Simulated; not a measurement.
# The interstitial O_i (void) in AlN (F-43m) at charge −2

Wanted: the geometry of O_i (void) at charge −2 in AlN (F-43m), and the states that it brings. We take a cell of 54 host atoms with 1 O put in.

Main program and level: unnamed code; plane-wave PAW DFT, r2SCAN; relaxation and single points of a defect supercell at fixed charge in a uniform background.

## 1. The structure

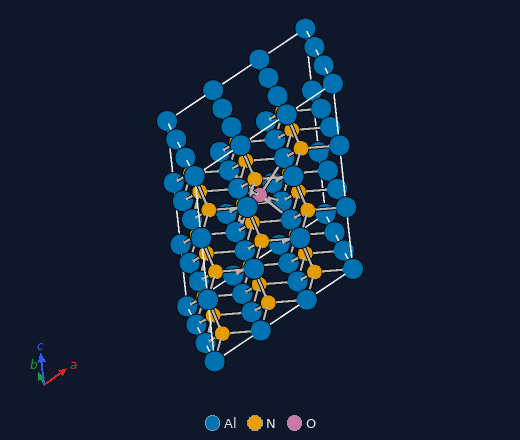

Start, viewed slightly off an axis; aluminium blue, nitrogen orange, oxygen pink. Bonds to atoms that aren't drawn are left out. Some periodic images of atoms are drawn too.

The cell holds 55 atoms: 27 Al, 27 N and 1 O. Its edges and angles: a = 9.269 Å, b = 9.269 Å, c = 9.269 Å, α = 60.0°, β = 60.0°, γ = 60.0°. It derives from AlN (space group F-43m). Nearest the centre at fractional (0.167, 0.833, 0.833): O55 at 0.00 Å, N18 at 1.89 Å, N36 at 1.89 Å, N14 at 1.89 Å, N6 at 1.89 Å, Al35 at 2.18 Å, Al31 at 2.18 Å, Al23 at 2.18 Å. The cell carries charge −2.

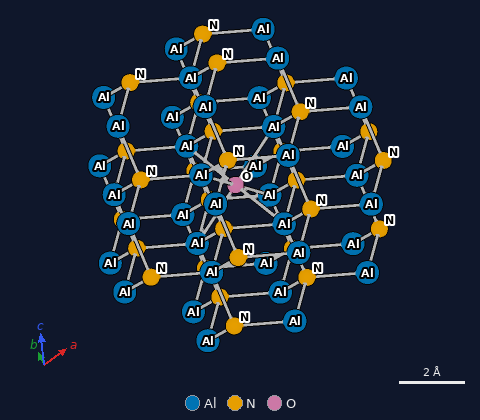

The atoms within 5 Å of the centre.

Structure file:

```xyz
55
Lattice="0.0000 6.5542 6.5542 6.5542 0.0000 6.5542 6.5542 6.5542 0.0000" Properties=species:S:1:pos:R:3 pbc="T T T"
Al    0.0000    0.0000    0.0000
N     1.0924    1.0924    1.0924
Al    2.1847    2.1847    0.0000
N     3.2771    3.2771    1.0924
Al    4.3695    4.3695    0.0000
N     5.4618    5.4618    1.0924
Al    2.1847    0.0000    2.1847
N     3.2771    1.0924    3.2771
Al    4.3695    2.1847    2.1847
N     5.4618    3.2771    3.2771
Al    6.5542    4.3695    2.1847
N     7.6466    5.4618    3.2771
Al    4.3695    0.0000    4.3695
N     5.4618    1.0924    5.4618
Al    6.5542    2.1847    4.3695
N     7.6466    3.2771    5.4618
Al    8.7389    4.3695    4.3695
N     9.8313    5.4618    5.4618
Al    0.0000    2.1847    2.1847
N     1.0924    3.2771    3.2771
Al    2.1847    4.3695    2.1847
N     3.2771    5.4618    3.2771
Al    4.3695    6.5542    2.1847
N     5.4618    7.6466    3.2771
Al    2.1847    2.1847    4.3695
N     3.2771    3.2771    5.4618
Al    4.3695    4.3695    4.3695
N     5.4618    5.4618    5.4618
Al    6.5542    6.5542    4.3695
N     7.6466    7.6466    5.4618
Al    4.3695    2.1847    6.5542
N     5.4618    3.2771    7.6466
Al    6.5542    4.3695    6.5542
N     7.6466    5.4618    7.6466
Al    8.7389    6.5542    6.5542
N     9.8313    7.6466    7.6466
Al    0.0000    4.3695    4.3695
N     1.0924    5.4618    5.4618
Al    2.1847    6.5542    4.3695
N     3.2771    7.6466    5.4618
Al    4.3695    8.7389    4.3695
N     5.4618    9.8313    5.4618
Al    2.1847    4.3695    6.5542
N     3.2771    5.4618    7.6466
Al    4.3695    6.5542    6.5542
N     5.4618    7.6466    7.6466
Al    6.5542    8.7389    6.5542
N     7.6466    9.8313    7.6466
Al    4.3695    4.3695    8.7389
N     5.4618    5.4618    9.8313
Al    6.5542    6.5542    8.7389
N     7.6466    7.6466    9.8313
Al    8.7389    8.7389    8.7389
N     9.8313    9.8313    9.8313
O    10.9236    6.5542    6.5542
```

Known beforehand: the electronic dielectric constant, 4.64, and the static one, 8.51, computed on the host (DFPT, PBEsol, on the r2SCAN cell), and a cell off the functional's own equilibrium shifts the ionic part.

The cell's shortest repeat is 9.3 Å.

## 2. Relaxing the atoms, r2SCAN

Each atom starts 0.05 Å or so off its site in a random direction: a symmetric start keeps its symmetry, and would miss off-centre moves and Jahn–Teller distortions. Forces are taken at one point at (¼, ¼, ¼). The cell holds 2 electrons more than the neutral one, with a uniform background that keeps it neutral on the whole.

Input file qm2.relax/input.yaml:

```yaml
crystal:
  lattice:
    - [0.0, 2.18472995, 2.18472995]
    - [2.18472995, 0.0, 2.18472995]
    - [2.18472995, 2.18472995, 0.0]
  atoms:
    - { symbol: Al, position: [0.0, 0.0, 0.0] }
    - { symbol: "N", position: [0.25, 0.25, 0.25] }
  supercell: [3, 3, 3]
  defects:
    - { interstitial: { symbol: O, position: [0.166667, 0.833333, 0.833333] } }
total_charge: -2
basis:
  ecutwfc: 500
  xc_grid: 2
hamiltonian:
  xc: r2scan
  pseudopotentials: { kind: paw, paw: { folder: soft_1 } }
kpoints:
  mp_grid: { grid: [1, 1, 1], shift: [0.25, 0.25, 0.25] }
scf:
  occupations: { method: fixed }
  max_iter: 80
output:
  forces: true
  charged_corrections: { epsilon: 4.64, static_epsilon: 8.51 }
relax:
  f_tol: 0.02
  max_steps: 80
  random_displacement: { amplitude: 0.05, seed: 4715 }
checkpoint:
  write: "../qm2.relax.run"
  compress: false
  write_wavefunctions: true
  write_every: 100000
```

Run with:

```bash
$ dft run input.yaml --threads 4 --pin off --max-ram 7536MiB --backend cpu --events-out ev --progress --plain --runs-dir out
```

Numbers of over 12 decimals in the logs are rounded to 6 here.

Log:

```text
[... repeated set-up lines and file paths are left out, and long positions are rounded to six places ...]
Engine: dft, aarch64-unknown-linux-gnu
Pseudopotentials: kind: paw
Pseudopotential: Al, paw, valence charge 3, recommended cutoff 500 eV (meta_gga), soft_1/Al.paw
Pseudopotential: N, paw, valence charge 5, recommended cutoff 500 eV (meta_gga), soft_1/N.paw
Pseudopotential: O, paw, valence charge 6, recommended cutoff 500 eV (meta_gga), soft_1/O.paw
Functional definition: r2SCAN
  parameter k0 = 0.174
  parameter k1 = 0.065
  parameter a1 = 4.9479
  exchange = r2scan_x(k0 = k0, k1 = k1, a1 = a1)
  correlation = r2scan_c
Crystal: 55 atoms, lattice volume = 563.102 Å³
Basis set: ecut = 500 eV, 14331 PW (Γ), exchange–correlation on 144×144×144 points (8 copies of the dense FFT grid, shifted against one another)
Bands: 167, of which v1, the nominal top of the filled ones, is band 112 counted from 1 (111 counted from 0)
Symmetry: 1 space group operations
k-points: 1
Non-local potential: Al, projectors of the file, l = 0: 2, l = 1: 2, l = 2: 1
Non-local potential: N, projectors of the file, l = 0: 2, l = 1: 2, l = 2: 1
Non-local potential: O, projectors of the file, l = 0: 2, l = 1: 2, l = 2: 1
PAW form: soft (Blöchl's): semilocal exchange-correlation on the pseudo side does not see the compensation charge
PAW frozen core: Al, regenerated for the run's functional (the file was generated under x = pbe(κ = 0.804, μ = 0.219515), c = pbe(β = 0.066725))
PAW frozen core: N, regenerated for the run's functional (the file was generated under x = pbe(κ = 0.804, μ = 0.219515), c = pbe(β = 0.066725))
PAW frozen core: O, regenerated for the run's functional (the file was generated under x = pbe(κ = 0.804, μ = 0.219515), c = pbe(β = 0.066725))
PAW one-centre angular grid: Al, 302 points (default); XC on 160 Gauss nodes
PAW one-centre angular grid: N, 302 points (default); XC on 160 Gauss nodes
PAW one-centre angular grid: O, 302 points (default); XC on 160 Gauss nodes
Initial density: superposition of atomic densities (chi_scale 0.1, normalization cell, long waves kept (reshape's long-wave potential 0.33 eV rms))
Initial wavefunctions: pseudopotential atomic-orbital guess
Functional: x = r2scan, c = r2scan; τ floored in thin density (d = 2e-4 eV/Å³)
SCF iter   1: F=—  HF=-25625.431507 eV  |F-HF|=—  |Δ(HF+E_count)|=         —  Δρ=1.29e-1  dr2=1.17e2  dr2_τ=1.43e1  ethr=3.10e-3  ⟨swp⟩=5.0  Hψ=541  notcnv=0  defer=52
preconditioner: auto → Resta (q_TF=auto, 2.340 Å⁻¹)  ε∞=3.4  [insulator: Δε(μ)=0.192 eV  Ē_g=15.145 eV  n_scr=112 (ndim 8)  ℏωp=23.4 eV  f_vac=0.000  ε∞_Penn≈3.4]
SCF iter   2: F=—  HF=-25599.693258 eV  |F-HF|=—  |Δ(HF+E_count)|=    2.57e1  Δρ=5.52e-2  dr2=1.35e1  dr2_τ=2.91e0  ethr=3.10e-3  ⟨swp⟩=3.0  Hψ=298  notcnv=0  defer=51
SCF iter   3: F=—  HF=-25602.120621 eV  |F-HF|=—  |Δ(HF+E_count)|=    2.43e0  Δρ=4.90e-2  dr2=1.77e1  dr2_τ=1.31e0  ethr=3.10e-3  ⟨swp⟩=3.0  Hψ=298  notcnv=0  defer=51
SCF iter   4: F=—  HF=-25601.720948 eV  |F-HF|=—  |Δ(HF+E_count)|=   4.00e-1  Δρ=2.77e-2  dr2=4.56e0  dr2_τ=3.13e-1  ethr=3.10e-3  ⟨swp⟩=2.0  Hψ=291  notcnv=0  defer=51
SCF iter   5: F=—  HF=-25601.496191 eV  |F-HF|=—  |Δ(HF+E_count)|=   2.25e-1  Δρ=1.24e-2  dr2=1.19e0  dr2_τ=2.65e-2  ethr=2.03e-3  ⟨swp⟩=2.0  Hψ=181  notcnv=0  defer=52
SCF iter   6: F=—  HF=-25601.393502 eV  |F-HF|=—  |Δ(HF+E_count)|=   1.03e-1  Δρ=2.63e-3  dr2=8.86e-2  dr2_τ=1.33e-3  ethr=5.30e-4  ⟨swp⟩=2.0  Hψ=164  notcnv=0  defer=53
SCF iter   7: F=—  HF=-25601.388916 eV  |F-HF|=—  |Δ(HF+E_count)|=   4.59e-3  Δρ=9.46e-4  dr2=8.62e-3  dr2_τ=4.71e-4  ethr=3.95e-5  ⟨swp⟩=2.0  Hψ=183  notcnv=0  defer=53
SCF iter   8: F=—  HF=-25601.388019 eV  |F-HF|=—  |Δ(HF+E_count)|=   8.96e-4  Δρ=1.91e-4  dr2=2.67e-4  dr2_τ=6.18e-6  ethr=3.85e-6  ⟨swp⟩=2.0  Hψ=164  notcnv=0  defer=53
SCF iter   9: F=—  HF=-25601.388045 eV  |F-HF|=—  |Δ(HF+E_count)|=   2.55e-5  Δρ=6.99e-5  dr2=4.08e-5  dr2_τ=3.49e-6  ethr=1.19e-7  ⟨swp⟩=2.0  Hψ=201  notcnv=0  defer=53
SCF iter  10: F=-25601.388040 eV  HF=-25601.388041 eV  |F-HF|=1.74e-6  |Δ(HF+E_count)|=   3.18e-6  Δρ=2.02e-5  dr2=3.13e-6  dr2_τ=2.06e-7  ethr=4.46e-9  ⟨swp⟩=4.0  Hψ=398  notcnv=0
SCF 1 converged in 10 iterations: F = -25601.388040 eV  dr2 = 3.13e-6
  greatest PAW one-centre occupation: 0.910 electrons in one spin orbital (limit 2), on the O atom at site 54 (counted from 0), in its partial waves of l = 0
relax step   1: F+E_penalty+E_count = -25601.38803971 eV  Δ(F+E_penalty+E_count) = +0.000e0 eV  max|allowed force component| = 6.350e0 eV/Å  Δτ_max = 0.0000 Å  (10 SCF iters, dr2 threshold 1.00e-5 eV, accepted)
[... the SCF cycles and remarks between the steps are left out from here to the last step ...]
relax step   2: F+E_penalty+E_count = -25607.08516979 eV  Δ(F+E_penalty+E_count) = -5.697e0 eV  max|allowed force component| = 3.656e0 eV/Å  Δτ_max = 0.1907 Å  (7 SCF iters, dr2 threshold 1.00e-4 eV, accepted)
relax step   3: F+E_penalty+E_count = -25608.17856532 eV  Δ(F+E_penalty+E_count) = -1.093e0 eV  max|allowed force component| = 2.457e0 eV/Å  Δτ_max = 0.1949 Å  (6 SCF iters, dr2 threshold 1.00e-4 eV, accepted)
relax step   4: F+E_penalty+E_count = -25608.39054214 eV  Δ(F+E_penalty+E_count) = -2.120e-1 eV  max|allowed force component| = 9.614e-1 eV/Å  Δτ_max = 0.0775 Å  (5 SCF iters, dr2 threshold 1.00e-4 eV, accepted)
relax step   5: F+E_penalty+E_count = -25608.47586929 eV  Δ(F+E_penalty+E_count) = -8.533e-2 eV  max|allowed force component| = 1.037e0 eV/Å  Δτ_max = 0.1751 Å  (6 SCF iters, dr2 threshold 1.00e-4 eV, accepted)
relax step   6: F+E_penalty+E_count = -25608.80625109 eV  Δ(F+E_penalty+E_count) = -3.304e-1 eV  max|allowed force component| = 8.973e-1 eV/Å  Δτ_max = 0.2000 Å  (6 SCF iters, dr2 threshold 1.00e-4 eV, accepted)
relax step   7: F+E_penalty+E_count = -25609.18086492 eV  Δ(F+E_penalty+E_count) = -3.746e-1 eV  max|allowed force component| = 1.245e0 eV/Å  Δτ_max = 0.1951 Å  (6 SCF iters, dr2 threshold 1.00e-4 eV, accepted)
relax step   8: F+E_penalty+E_count = -25609.66299172 eV  Δ(F+E_penalty+E_count) = -4.821e-1 eV  max|allowed force component| = 1.480e0 eV/Å  Δτ_max = 0.1950 Å  (6 SCF iters, dr2 threshold 1.00e-4 eV, accepted)
relax step   9: F+E_penalty+E_count = -25610.20903510 eV  Δ(F+E_penalty+E_count) = -5.460e-1 eV  max|allowed force component| = 1.630e0 eV/Å  Δτ_max = 0.2000 Å  (6 SCF iters, dr2 threshold 1.00e-4 eV, accepted)
relax step  10: F+E_penalty+E_count = -25610.77030377 eV  Δ(F+E_penalty+E_count) = -5.613e-1 eV  max|allowed force component| = 1.612e0 eV/Å  Δτ_max = 0.1964 Å  (6 SCF iters, dr2 threshold 1.00e-4 eV, accepted)
relax step  11: F+E_penalty+E_count = -25611.56130362 eV  Δ(F+E_penalty+E_count) = -7.910e-1 eV  max|allowed force component| = 1.301e0 eV/Å  Δτ_max = 0.1952 Å  (6 SCF iters, dr2 threshold 1.00e-4 eV, accepted)
relax step  12: F+E_penalty+E_count = -25612.29228765 eV  Δ(F+E_penalty+E_count) = -7.310e-1 eV  max|allowed force component| = 9.807e-1 eV/Å  Δτ_max = 0.2000 Å  (6 SCF iters, dr2 threshold 1.00e-4 eV, accepted)
relax step  13: F+E_penalty+E_count = -25612.79761632 eV  Δ(F+E_penalty+E_count) = -5.053e-1 eV  max|allowed force component| = 1.552e-1 eV/Å  Δτ_max = 0.2000 Å  (6 SCF iters, dr2 threshold 1.00e-4 eV, accepted)
relax step  14: F+E_penalty+E_count = -25612.76050627 eV  Δ(F+E_penalty+E_count) = +3.711e-2 eV  max|allowed force component| = 2.703e-1 eV/Å  Δτ_max = 0.0122 Å  (6 SCF iters, dr2 threshold 1.51e-6 eV, rejected (line search))
relax step  15: F+E_penalty+E_count = -25612.80337336 eV  Δ(F+E_penalty+E_count) = -5.757e-3 eV  max|allowed force component| = 8.180e-2 eV/Å  Δτ_max = 0.0060 Å  (6 SCF iters, accepted)
relax step  16: F+E_penalty+E_count = -25612.80942365 eV  Δ(F+E_penalty+E_count) = -6.050e-3 eV  max|allowed force component| = 3.270e-2 eV/Å  Δτ_max = 0.0242 Å  (6 SCF iters, dr2 threshold 4.18e-7 eV, accepted)
relax step  17: F+E_penalty+E_count = -25612.80964495 eV  Δ(F+E_penalty+E_count) = -2.213e-4 eV  max|allowed force component| = 2.365e-2 eV/Å  Δτ_max = 0.0043 Å  (5 SCF iters, accepted)
SCF iter   1: F=—  HF=-25612.810035 eV  |F-HF|=—  |Δ(HF+E_count)|=         —  Δρ=1.20e-4  dr2=1.13e-4  dr2_τ=3.37e-4  ethr=4.31e-7  ⟨swp⟩=4.0  Hψ=333  notcnv=0  defer=52
SCF iter   2: F=—  HF=-25612.810046 eV  |F-HF|=—  |Δ(HF+E_count)|=   1.10e-5  Δρ=5.93e-5  dr2=2.47e-5  dr2_τ=6.10e-7  ethr=5.04e-8  ⟨swp⟩=3.0  Hψ=288  notcnv=0  defer=51
SCF iter   3: F=—  HF=-25612.809778 eV  |F-HF|=—  |Δ(HF+E_count)|=   2.68e-4  Δρ=1.70e-5  dr2=1.27e-6  dr2_τ=3.21e-7  ethr=1.10e-8  ⟨swp⟩=2.0  Hψ=228  notcnv=0  defer=51
SCF iter   4: F=—  HF=-25612.809778 eV  |F-HF|=—  |Δ(HF+E_count)|=   3.48e-8  Δρ=5.56e-6  dr2=1.38e-7  dr2_τ=9.59e-9  ethr=5.68e-10  ⟨swp⟩=2.0  Hψ=223  notcnv=0  defer=51
SCF iter   5: F=-25612.809778 eV  HF=-25612.809778 eV  |F-HF|=3.76e-9  |Δ(HF+E_count)|=   3.82e-8  Δρ=1.40e-6  dr2=1.14e-8  dr2_τ=1.34e-9  ethr=4.46e-11  ⟨swp⟩=3.0  Hψ=395  notcnv=0
SCF 18 converged in 5 iterations: F = -25612.809778 eV  dr2 = 1.14e-8
relax step  18: F+E_penalty+E_count = -25612.80977829 eV  Δ(F+E_penalty+E_count) = -1.333e-4 eV  max|allowed force component| = 5.288e-3 eV/Å  Δτ_max = 0.0016 Å  (5 SCF iters, accepted)
NSCF: frozen V_eff on 1 k-points
the band table was solved once a step of the walk had ended and its energy, with any forces and stress, was formed, with the checks that follow a solve (962 applications of the Hamiltonian). They found nothing against the state; [...]
iter 1 solved again at ethr=5.05e-12 eV; its pass at ethr=3.10e-3 eV (dr2=1.13e-8 eV) is discarded
SCF iter   1: F=—  HF=-25612.809778 eV  |F-HF|=—  |Δ(HF+E_count)|=         —  Δρ=1.40e-6  dr2=1.13e-8  dr2_τ=1.33e-9  ethr=5.05e-12  ⟨swp⟩=1.0  Hψ=467  notcnv=0
SCF iter   2: F=-25612.809778 eV  HF=-25612.809778 eV  |F-HF|=2.84e-10  |Δ(HF+E_count)|=  6.98e-10  Δρ=6.14e-7  dr2=2.34e-9  dr2_τ=1.96e-10  ethr=5.05e-12  ⟨swp⟩=3.0  Hψ=368  notcnv=0
SCF 19 converged in 2 iterations: F = -25612.809778 eV  dr2 = 2.34e-9
NSCF: frozen V_eff on 1 k-points
the band table was solved once a step of the walk had ended and its energy, with any forces and stress, was formed, with the checks that follow a solve (654 applications of the Hamiltonian). They found nothing against the state; [...]
SCF converged after 2 iterations
Free energy (F): -25612.809778 eV
Harris-Foulkes:  -25612.809778 eV  (|F-HF|=2.84e-10)
Internal energy: -25612.809778 eV  (E = F + TS)
E sigma→0 (E₀):  -25612.809778 eV
Fermi energy:    7.625619 eV
--- Per-component energies (eV) ---
  E_band       = 353.350523
  E_kinetic    = 4491.899475
  E_local      = -6176.158309  (includes V_loc(G=0)·N_el)
  E_nonlocal   = 1235.363850
  E_hartree    = 2331.268178
  E_xc         = -2696.799245
  E_vxc        = -3320.817615  (∫ρ·V_xc dr)
  E_paw        = -16506.147235  (= ΣΔE_a)
  E_vpaw       = -717.306288  (= ΣTr[D̂ρ^β])
  E_aug_tail   = 0.000238  (compensation charges beyond the density's cutoff)
  E_vtau       = 177.832793  (kinetic-family band-sum trace: ∫τ·v_τ [+ j·A + Jᵃ·Aᵃ] dr)
  E_ewald      = -8289.783620
  E_core_change = -2.453109  (= ΣΔE_core)
  E_smearing   = -0.000000  (= −TS)
  E_closure    = 0.000000  (closes the sum)
  E_deformation_potential = -34.746377  (in the stress; not in F)
  Σ components = -25612.809778   (vs F -25612.809778, Δ=0.00e0)
--- Forces (eV/Å), atoms counted from 1 ---
  atom   1  Al     0.00354831     0.00127018     0.00073866
  atom   2  N     -0.00372062     0.00004402    -0.00057568
  [... 2 atoms left out ...]
  atom   5  Al     0.00054740    -0.00426880    -0.00123113
  atom   6  N      0.00278458    -0.00404105     0.00137668
  [... 6 atoms left out ...]
  atom  13  Al    -0.00020233    -0.00060896    -0.00603298
  atom  14  N      0.00307519     0.00201648    -0.00467482
  [... 3 atoms left out ...]
  atom  18  N     -0.00254905    -0.00247054    -0.00365955
  [... 4 atoms left out ...]
  atom  23  Al     0.00191044     0.00102722     0.00227247
  [... 7 atoms left out ...]
  atom  31  Al     0.00160959     0.00293069     0.00013325
  [... 3 atoms left out ...]
  atom  35  Al    -0.00381018     0.00009742    -0.00111101
  atom  36  N     -0.00449904     0.00176489     0.00107484
  [... 18 atoms left out ...]
  atom  55  O      0.00464608     0.00333953     0.00283930
  max |Σ_I F_I| component: 4.02e-2 eV/Å
--- Charged-cell corrections in eV (Makov–Payne, q = -2.000 e, ε = 8.510) ---
  F (periodic)     = -25612.809778  (uncorrected; the corrections below are reported, never added to it)
  E_corr1          = +1.183667  (monopole, q²α_M/2εL)
  F Makov-Payne    = -25611.626111  (F + E_corr1; no measured alignment; for a localised charge, not one spread in a band: unchecked)
  no potential alignment in this run, which stands beside a crystal: run the host's input off dft write-host-input, and read the two finished runs by dft place-levels (neither reads a slab, a wire or a sheet, whose cell leaves a vacuum)
--- Band table (eV) ---
  k-point 0: bands = ["-12.1226", "-8.8035", "-8.0869", "-7.7223", [... 159 left out ...] "18.6994", "18.9306", "18.9306", "19.2272"]
--- Relaxed structure (18 steps of the walk, 17 accepted, 0 SCFs on fresh bases) ---
  F+E_penalty+E_count = -25612.80977829 eV   max|allowed force component| = 5.288e-3 eV/Å
  atoms:
    - { symbol: Al, position: [0.014102, -0.006537, -0.007831] }
    - { symbol: N, position: [0.069619, 0.094948, 0.093680] }
    [... 2 atoms left out ...]
    - { symbol: Al, position: [-0.002476, 0.000410, 0.662159] }
    - { symbol: N, position: [0.069650, 0.095189, 0.734208] }
    [... 6 atoms left out ...]
    - { symbol: Al, position: [-0.002479, 0.663419, -0.000830] }
    - { symbol: N, position: [0.069654, 0.735505, 0.093903] }
    [... 3 atoms left out ...]
    - { symbol: N, position: [0.082730, 0.748629, 0.747382] }
    [... 4 atoms left out ...]
    - { symbol: Al, position: [0.327625, -0.006518, 0.678606] }
    [... 7 atoms left out ...]
    - { symbol: Al, position: [0.327620, 0.679927, -0.007820] }
    [... 3 atoms left out ...]
    - { symbol: Al, position: [0.334512, 0.663419, 0.662157] }
    - { symbol: N, position: [0.429320, 0.735507, 0.734209] }
    [... 18 atoms left out ...]
    - { symbol: O, position: [0.249232, 0.915059, 0.913747] }
```

The job ended after 2.2 min (4 threads of Arm Neoverse V1, shared host; peak memory 1.2 GiB; 8.5 min of CPU time).

(Part 1 of 2 ends here.)

[Logs are printed without paths, hosts, clocks, repeated set-up lines and the standing remarks that a program may print on its own settings, such as how far it seeks lower states.]

[Hosts, paths, dates, database ids (printed as entryN), source tags and the programs' standing remarks are cut or masked in the printed files.]

[A defect's name tells the site on which it was built; relaxed atoms can leave that site.]

[For some hosts the program warned that the k-mesh of the response run may be too coarse for force constants and the static dielectric constant; such warnings are not shown here.]
